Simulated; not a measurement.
# ZnAg: under pressure

Aim: for ZnAg, put it under pressure.

Computed with an electronic-structure code (DFT LDA, scalar-relativistic, plane waves, PAW, unless a step's input says otherwise).

2 further runs of the same task are left out: 2 set aside as unsound or not needed. Runs told in other sessions of the task aren't counted.

## 1. Starting point

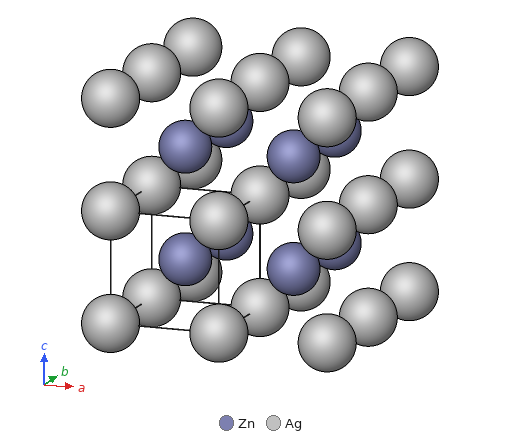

The starting structure, seen slightly off an axis (zinc blue, silver light grey). 2×2×2 cells are drawn. Atoms on the faces are drawn again on the opposite ones.

Coordinates:

```cif
data_structure
_symmetry_space_group_name_H-M 'P 1'
_symmetry_Int_Tables_number 1
_cell_length_a 3.0770
_cell_length_b 3.0770
_cell_length_c 3.0770
_cell_angle_alpha 90.000
_cell_angle_beta 90.000
_cell_angle_gamma 90.000
_cell_volume 29.13
loop_
_atom_site_label
_atom_site_type_symbol
_atom_site_fract_x
_atom_site_fract_y
_atom_site_fract_z
_atom_site_occupancy
Zn1 Zn 0.50000 0.50000 0.50000 1
Ag1 Ag 0.00000 0.00000 0.00000 1
```

It is the result of an earlier relaxation at this level (volume 14.57 Å³/atom; gap on the mesh: none (metal)).

## 2. Relaxing at 2 GPa

At a set pressure the run lowers the enthalpy E + PV, so the energy alone may rise along the way.

input.yaml

```yaml
crystal:
  lattice:
    - [3.0770027245, 0.0, 0.0]
    - [0.0, 3.0770027245, 0.0]
    - [0.0, 0.0, 3.0770027245]
  atoms:
    - { symbol: Zn, position: [0.5, 0.5, 0.5] }
    - { symbol: Ag, position: [0.0, 0.0, 0.0] }
basis:
  ecutwfc: 420
kpoints:
  mp_grid: { grid: [14, 14, 14] }
hamiltonian:
  xc: lda
scf:
  occupations: { method: fermi_dirac, width: 0.15 }
output:
  forces: true
  stress: true
  eigenvalues: true
relax:
  adjacent_minimum: "off"
  f_tol: 0.001
  max_steps: 60
  cell: { stress_tol: 0.02, p_target: 2.0 }
```

On the command line:

```console
$ dft run input.yaml --threads 1 --pin off --max-ram 3072MiB --backend cpu --events-out ev --progress --plain --runs-dir out
```

Output:

```text
Warning: RAYON_NUM_THREADS=1 ignored (pool sized by the plan → 1); use --threads N
Engine: dft, aarch64-unknown-linux-gnu
Pseudopotentials: kind: paw
Pseudopotential: Zn, paw, valence charge 12, recommended cutoff 420 eV (normal), Zn.paw
Pseudopotential: Ag, paw, valence charge 19, recommended cutoff 420 eV (normal), Ag.paw
Functional definition: SPW92
  exchange = slater_x
  correlation = pw_c
Crystal: 2 atoms, lattice volume = 29.133 Å³
Basis set: ecut = 420 eV, 587 PW (Γ)
Bands: 20, of which v1, the nominal top of the filled ones, is band 16 counted from 1 (15 counted from 0)
Symmetry: 48 space group operations
Space group: Pm-3m (ITA 221), of the structure as read, at distance tolerance 3.1e-5 Å
k-points: 120 of 2744
Non-local potential: Zn, projectors of the file, l = 0: 2, l = 1: 2, l = 2: 3, l = 3: 1
Non-local potential: Ag, projectors of the file, l = 0: 3, l = 1: 2, l = 2: 2, l = 3: 1
PAW form: soft (Blöchl's): semilocal exchange-correlation on the pseudo side does not see the compensation charge
PAW frozen core: Zn, regenerated for the run's functional, and the local potential with it (the file was generated under x = pbe(κ = 0.804, μ = 0.2195149727645171), c = pbe(β = 0.06672455060314922))
PAW frozen core: Ag, regenerated for the run's functional, and the local potential with it (the file was generated under x = pbe(κ = 0.804, μ = 0.2195149727645171), c = pbe(β = 0.06672455060314922))
PAW one-centre angular grid: Zn, 590 points (default); XC on 64 Gauss nodes
PAW one-centre angular grid: Ag, 590 points (default); XC on 64 Gauss nodes
Initial density: superposition of atomic densities (neutral atoms: chi_scale 0, normalization atom), corrected by the library's trained network
Initial wavefunctions: pseudopotential atomic-orbital guess
Functional: x = slater, c = lda
SCF iter   1: F=—  HF=-10704.572975 eV  |F-HF|=—  |Δ(HF+E_count)|=         —  Δρ=1.13e-2  dr2=3.03e-2  ethr=1.77e-3  ⟨swp⟩=5.0  Hψ=9970  notcnv=0
preconditioner: auto → none  [metal: Δε(μ)=0.130 eV  Ē_g=13.297 eV  σ=0.150 eV  W_gap=0.21  n_scr=6 (ndim 8)  ℏωp=33.0 eV  f_vac=0.000  D(μ)=0.45/eV (n_scr^D=0)  sad-step TF]
SCF iter   2: F=—  HF=-10704.565635 eV  |F-HF|=—  |Δ(HF+E_count)|=   7.34e-3  Δρ=3.50e-3  dr2=2.25e-3  ethr=9.78e-5  ⟨swp⟩=2.6  Hψ=4844  notcnv=0
SCF iter   3: F=—  HF=-10704.565206 eV  |F-HF|=—  |Δ(HF+E_count)|=   4.29e-4  Δρ=2.35e-3  dr2=6.92e-4  ethr=7.27e-6  ⟨swp⟩=2.0  Hψ=3545  notcnv=0
SCF iter   4: F=—  HF=-10704.565094 eV  |F-HF|=—  |Δ(HF+E_count)|=   1.11e-4  Δρ=7.64e-4  dr2=1.23e-4  ethr=2.23e-6  ⟨swp⟩=2.0  Hψ=3747  notcnv=0
SCF iter   5: F=—  HF=-10704.565054 eV  |F-HF|=—  |Δ(HF+E_count)|=   4.06e-5  Δρ=2.98e-4  dr2=1.72e-5  ethr=3.95e-7  ⟨swp⟩=2.0  Hψ=3162  notcnv=0
SCF iter   6: F=—  HF=-10704.565044 eV  |F-HF|=—  |Δ(HF+E_count)|=   1.00e-5  Δρ=6.71e-5  dr2=8.11e-7  ethr=5.55e-8  ⟨swp⟩=2.0  Hψ=3526  notcnv=0
SCF iter   7: F=-10704.565044 eV  HF=-10704.565044 eV  |F-HF|=1.29e-8  |Δ(HF+E_count)|=   2.00e-7  Δρ=7.51e-6  dr2=9.96e-9  ethr=3.23e-10  ⟨swp⟩=5.5  Hψ=10771  notcnv=0
SCF 1 converged in 7 iterations: F = -10704.565044 eV  dr2 = 9.96e-9
relax step   1: F+E_penalty+E_count = -10704.56504367 eV  Δ(F+E_penalty+E_count) = +0.000e0 eV  max|allowed force component| = 2.610e-29 eV/Å  Δτ_max = 0.0000 Å  P = -0.000 GPa  Ω = 29.133 Å³  (7 SCF iters, dr2 threshold 1.00e-7 eV, accepted)
Crystal: 2 atoms, lattice volume = 28.637 Å³
Initial density: handed on by an earlier stage of this run
Initial wavefunctions: those handed on with the density
iter 1 solved again at ethr=6.27e-6 eV; its pass at ethr=3.10e-3 eV (dr2=1.94e-3 eV) is discarded
SCF iter   1: F=—  HF=-10704.562148 eV  |F-HF|=—  |Δ(HF+E_count)|=         —  Δρ=2.22e-3  dr2=1.83e-3  ethr=6.27e-6  ⟨swp⟩=1.4  Hψ=12514  notcnv=0
preconditioner: auto → none  [metal: Δε(μ)=0.149 eV  Ē_g=13.484 eV  σ=0.150 eV  W_gap=0.24  n_scr=6 (ndim 8)  ℏωp=33.3 eV  f_vac=0.000  D(μ)=0.44/eV (n_scr^D=0)]
SCF iter   2: F=—  HF=-10704.561825 eV  |F-HF|=—  |Δ(HF+E_count)|=   3.23e-4  Δρ=1.86e-3  dr2=7.61e-4  ethr=5.92e-6  ⟨swp⟩=2.4  Hψ=4005  notcnv=0
SCF iter   3: F=—  HF=-10704.561614 eV  |F-HF|=—  |Δ(HF+E_count)|=   2.12e-4  Δρ=3.54e-4  dr2=2.01e-5  ethr=2.45e-6  ⟨swp⟩=2.0  Hψ=3125  notcnv=0
SCF iter   4: F=—  HF=-10704.561606 eV  |F-HF|=—  |Δ(HF+E_count)|=   7.54e-6  Δρ=1.96e-4  dr2=6.40e-6  ethr=6.47e-8  ⟨swp⟩=2.0  Hψ=4205  notcnv=0
SCF iter   5: F=-10704.561604 eV  HF=-10704.561603 eV  |F-HF|=3.55e-8  |Δ(HF+E_count)|=   2.55e-6  Δρ=2.22e-5  dr2=5.03e-8  ethr=6.45e-10  ⟨swp⟩=3.9  Hψ=10782  notcnv=0
SCF 2 converged in 5 iterations: F = -10704.561604 eV  dr2 = 5.03e-8
relax step   2: F+E_penalty+E_count = -10704.56160352 eV  Δ(F+E_penalty+E_count) = +3.440e-3 eV  max|allowed force component| = 3.103e-29 eV/Å  Δτ_max = 0.0000 Å  P = +2.364 GPa  Ω = 28.637 Å³  energy of the carried Pulay correction = +1.526e-4 eV  (5 SCF iters, dr2 threshold 2.00e-7 eV, accepted)
Crystal: 2 atoms, lattice volume = 28.712 Å³
iter 1 solved again at ethr=1.17e-7 eV; its pass at ethr=3.10e-3 eV (dr2=3.64e-5 eV) is discarded
SCF iter   1: F=—  HF=-10704.562615 eV  |F-HF|=—  |Δ(HF+E_count)|=         —  Δρ=3.43e-4  dr2=4.36e-5  ethr=1.17e-7  ⟨swp⟩=2.0  Hψ=12198  notcnv=0
preconditioner: auto → none  [metal: Δε(μ)=0.143 eV  Ē_g=13.478 eV  σ=0.150 eV  W_gap=0.23  n_scr=6 (ndim 8)  ℏωp=33.2 eV  f_vac=0.000  D(μ)=0.44/eV (n_scr^D=0)]
SCF iter   2: F=—  HF=-10704.562607 eV  |F-HF|=—  |Δ(HF+E_count)|=   7.87e-6  Δρ=2.82e-4  dr2=1.76e-5  ethr=1.17e-7  ⟨swp⟩=2.0  Hψ=4101  notcnv=0
SCF iter   3: F=—  HF=-10704.562602 eV  |F-HF|=—  |Δ(HF+E_count)|=   4.84e-6  Δρ=5.03e-5  dr2=4.64e-7  ethr=5.68e-8  ⟨swp⟩=2.0  Hψ=3106  notcnv=0
SCF iter   4: F=-10704.562601 eV  HF=-10704.562602 eV  |F-HF|=1.94e-7  |Δ(HF+E_count)|=   2.08e-7  Δρ=3.12e-5  dr2=1.60e-7  ethr=6.45e-10  ⟨swp⟩=5.0  Hψ=10536  notcnv=0
SCF 3 converged in 4 iterations: F = -10704.562601 eV  dr2 = 1.60e-7
relax step   3: F+E_penalty+E_count = -10704.56260148 eV  Δ(F+E_penalty+E_count) = -9.980e-4 eV  max|allowed force component| = 1.841e-30 eV/Å  Δτ_max = 0.0000 Å  P = +1.989 GPa  Ω = 28.712 Å³  energy of the carried Pulay correction = +1.293e-4 eV  (4 SCF iters, dr2 threshold 2.00e-7 eV, accepted)
Initial wavefunctions: pseudopotential atomic-orbital guess (no wavefunctions were taken with the density)
iter 1 solved again at ethr=2.33e-8 eV; its pass at ethr=3.10e-3 eV (dr2=7.22e-6 eV) is discarded
SCF iter   1: F=—  HF=-10704.562481 eV  |F-HF|=—  |Δ(HF+E_count)|=         —  Δρ=2.78e-5  dr2=1.06e-7  ethr=2.33e-8  ⟨swp⟩=3.1  Hψ=16866  notcnv=0
preconditioner: auto → none  [metal: Δε(μ)=0.144 eV  Ē_g=13.476 eV  σ=0.150 eV  W_gap=0.23  n_scr=6 (ndim 8)  ℏωp=33.2 eV  f_vac=0.000  D(μ)=0.44/eV (n_scr^D=0)]
SCF iter   2: F=—  HF=-10704.562480 eV  |F-HF|=—  |Δ(HF+E_count)|=   7.65e-7  Δρ=3.12e-5  dr2=1.42e-7  ethr=3.42e-10  ⟨swp⟩=2.0  Hψ=3823  notcnv=0
SCF iter   3: F=—  HF=-10704.562480 eV  |F-HF|=—  |Δ(HF+E_count)|=   4.52e-8  Δρ=8.73e-6  dr2=5.51e-9  ethr=3.42e-10  ⟨swp⟩=2.0  Hψ=3664  notcnv=0
SCF iter   4: F=—  HF=-10704.562480 eV  |F-HF|=—  |Δ(HF+E_count)|=   5.22e-9  Δρ=5.55e-6  dr2=8.34e-9  ethr=1.78e-11  ⟨swp⟩=2.0  Hψ=4203  notcnv=0
SCF iter   5: F=—  HF=-10704.562480 eV  |F-HF|=—  |Δ(HF+E_count)|=   2.12e-9  Δρ=3.25e-7  dr2=1.27e-11  ethr=1.78e-11  ⟨swp⟩=2.1  Hψ=3241  notcnv=0
SCF iter   6: F=-10704.562480 eV  HF=-10704.562480 eV  |F-HF|=3.64e-12  |Δ(HF+E_count)|=  1.82e-12  Δρ=3.69e-8  dr2=3.30e-13  ethr=1.00e-12  ⟨swp⟩=5.0  Hψ=9912  notcnv=0
SCF 4 converged in 6 iterations: F = -10704.562480 eV  dr2 = 3.30e-13
relax step   4: F+E_penalty+E_count = -10704.56248037 eV  Δ(F+E_penalty+E_count) = +1.211e-4 eV  max|allowed force component| = 6.574e-31 eV/Å  Δτ_max = 0.0000 Å  P = +1.991 GPa  Ω = 28.712 Å³  stress off target by 9.32e-3 GPa  SCF on the basis re-selected at this cell (its energy is not comparable with the rows above)  (6 SCF iters)
basis re-selected at this cell: Δ(F+E_penalty+E_count) = +1.211e-4 eV, ΔP = +0.002 GPa vs the last step (what re-selecting the basis moved, of the pressure what is left beyond the Pulay correction that the steps carried, after the strain that the cell walked since its last selection, with what the two solves' SCF thresholds leave and, on support functions, any second-order correction that the steps lacked; it is no measure of the basis error at this ecutwfc). This SCF's stress stands 9.32e-3 GPa from its target on what of the cell is left free (relax.cell.stress_tol is 2.00e-2 GPa) and its largest allowed force component is 6.57e-31 eV/Å (relax.f_tol is 1.00e-3 eV/Å): within both
SCF converged after 6 iterations
Free energy (F): -10704.562480 eV
Harris-Foulkes:  -10704.562480 eV  (|F-HF|=3.64e-12)
Internal energy: -10704.529407 eV  (E = F + TS)
E sigma→0 (E₀):  -10704.545944 eV
Entropy (-TS):   -0.033073 eV (-16.536 meV/atom)
Fermi energy:    16.543911 eV
--- Per-component energies (eV) ---
  E_band       = -154.586494
  E_kinetic    = 661.177138
  E_local      = -3569.602981  (includes V_loc(G=0)·N_el)
  E_nonlocal   = 699.671730
  E_hartree    = 1575.693345
  E_xc         = -321.511113
  E_vxc        = -291.099575  (∫ρ·V_xc dr)
  E_paw        = -5523.459339  (= ΣΔE_a)
  E_vpaw       = -806.119427  (= ΣTr[D̂ρ^β])
  E_aug_tail   = -0.000078  (compensation charges beyond the density's cutoff)
  E_ewald      = -4228.780057
  E_core_change = 2.281949  (= ΣΔE_core)
  E_smearing   = -0.033073  (= −TS)
  E_closure    = -0.000000  (closes the sum)
  Σ components = -10704.562480   (vs F -10704.562480, Δ=0.00e0)
--- Forces (eV/Å), atoms counted from 1 ---
  atom   1  Zn     0.00000000     0.00000000    -0.00000000
  atom   2  Ag     0.00000000     0.00000000     0.00000000
  max |Σ_I F_I| component: 1.05e-30 eV/Å
--- Stress (GPa, compression-positive) ---
        1.990682       0.000000       0.000000
        0.000000       1.990682       0.000000
        0.000000       0.000000       1.990682
  P = ⅓ Tr σ = 1.9907 GPa (19.907 kbar)
--- Band table (eV; the first three rows and the last of 120) ---
  k-point 0: bands = ["-76.2179", "-39.7370", "-39.7370", "-39.7370", "6.2648", "8.1535", "8.1535", "8.9188", "8.9188", "8.9188", "10.7643", "10.7643", "12.0543", "12.0543", "12.0543", "21.9669", "21.9669", "21.9669", "27.8593", "28.2671"]
  k-point 1: bands = ["-76.2178", "-39.7392", "-39.7368", "-39.7368", "6.3555", "8.1744", "8.1821", "8.9176", "8.9176", "8.9275", "10.7475", "10.7850", "11.9987", "11.9987", "12.0454", "21.2681", "22.1264", "22.1264", "28.0116", "28.2466"]
  k-point 2: bands = ["-76.2175", "-39.7454", "-39.7364", "-39.7364", "6.6233", "8.2347", "8.2628", "8.9146", "8.9146", "8.9521", "10.6988", "10.8442", "11.8474", "11.8474", "12.0201", "19.7893", "22.5893", "22.5893", "28.0782", "28.1862"]
  k-point 119: bands = ["-76.2108", "-39.7735", "-39.7735", "-39.7735", "8.6076", "8.6076", "8.6076", "9.3112", "9.3112", "9.7831", "9.7831", "9.7831", "12.4902", "12.4902", "18.3774", "20.7623", "20.7623", "20.7623", "21.6146", "21.6146"]
--- Relaxed structure (3 steps of the walk, 3 accepted, 1 SCFs on fresh bases) ---
  F+E_penalty+E_count = -10704.56248037 eV   max|allowed force component| = 6.574e-31 eV/Å   (the final SCF, on the basis selected at the relaxed cell)
  cell:  # Å, volume = 28.7121 Å³
    - [3.062115037977314, -1.0271626370065257e-33, 0.0]
    - [-1.0913603018194335e-33, 3.062115037977314, 0.0]
    - [0.0, 0.0, 3.062115037977314]
  atoms:
    - { symbol: Zn, position: [0.5, 0.5, 0.5] }
    - { symbol: Ag, position: [-7.827363025652336e-47, -1.629976640441037e-37, -8.149883202205185e-38] }
```

It took 18 s on 1 thread of Arm Neoverse V1, shared host; peak memory 0.35 GiB.

Relaxation path:

```csv
step,E - E(step 1) (eV/cell),largest force component (eV/Å),pressure (GPa),volume (Å³)
1,0.0000,0.0000,0.00,29.13
2,0.0034,0.0000,2.36,28.64
3,0.0024,0.0000,1.99,28.71
4,0.0026,0.0000,1.99,28.71
```

Step 1 is the start. Step 4 repeats the geometry before it on a plane-wave basis chosen anew for that cell, so its energy need not be comparable with the rows above.

«Before» is this run's own start.

|  | before | after | change |
| --- | --- | --- | --- |
| a (Å) | 3.077 | 3.062 | -0.5 % |
| b (Å) | 3.077 | 3.062 | -0.5 % |
| c (Å) | 3.077 | 3.062 | -0.5 % |
| volume (Å³/atom) | 14.57 | 14.36 | -1.4 % |
| shortest distance (Å) | 2.665 | 2.652 | -0.5 % |
| space group (0.01 Å) | Pm-3m | Pm-3m | same |

The run keeps the 48 symmetry operations of the start, so it could not have lowered the symmetry.

## 3. Phonons at Γ at 2 GPa

input.yaml

```yaml
crystal:
  lattice:
    - [3.062115038, 0.0, 0.0]
    - [0.0, 3.062115038, 0.0]
    - [0.0, 0.0, 3.062115038]
  atoms:
    - { symbol: Zn, position: [0.5, 0.5, 0.5] }
    - { symbol: Ag, position: [0.0, 0.0, 0.0] }
basis:
  ecutwfc: 420
kpoints:
  mp_grid: { grid: [14, 14, 14] }
hamiltonian:
  xc: lda
scf:
  occupations: { method: fermi_dirac, width: 0.15 }
output:
  eigenvalues: true
phonons:
  method: dfpt
  eigenvectors: true
```

On the command line:

```console
$ dft run input.yaml --threads 1 --pin off --max-ram 3072MiB --backend cpu --events-out ev --progress --plain --runs-dir out
```

Output, shortened:

```text
Warning: RAYON_NUM_THREADS=1 ignored (pool sized by the plan → 1); use --threads N
[...]
[... 4 set-up lines as earlier in the session ...]
[...]
Crystal: 2 atoms, lattice volume = 28.712 Å³
[...]
  k mesh reduced under 8 symmetry operations, with k and −k counted as one. Each operation leaves every solved perturbation unchanged. A smaller set is not used because it would not reduce the number of displacements times k-points to solve
  ASR residual: 1.120e-4 → 0.000e0 eV/Å²; symmetrization residual: 2.225e-6 eV/Å²
  ASR residual per site (eV/Å²): 9.18e-6 1.12e-4
  Γ frequencies (cm⁻¹): 0.00 0.00 0.00 175.02 175.02 175.02
  non-analytic LO–TO correction: not included (Born effective charges unavailable; polar crystals: no LO–TO splitting at Γ)
```

Wall time 51 s (1 thread of Arm Neoverse V1, shared host); peak memory 0.75 GiB.

The optical modes at Γ, the three translations left out (i: imaginary):

| cm⁻¹ | THz | modes |
| --- | --- | --- |
| 175 | 5.25 | 3 |

[end of part 1 of 4]
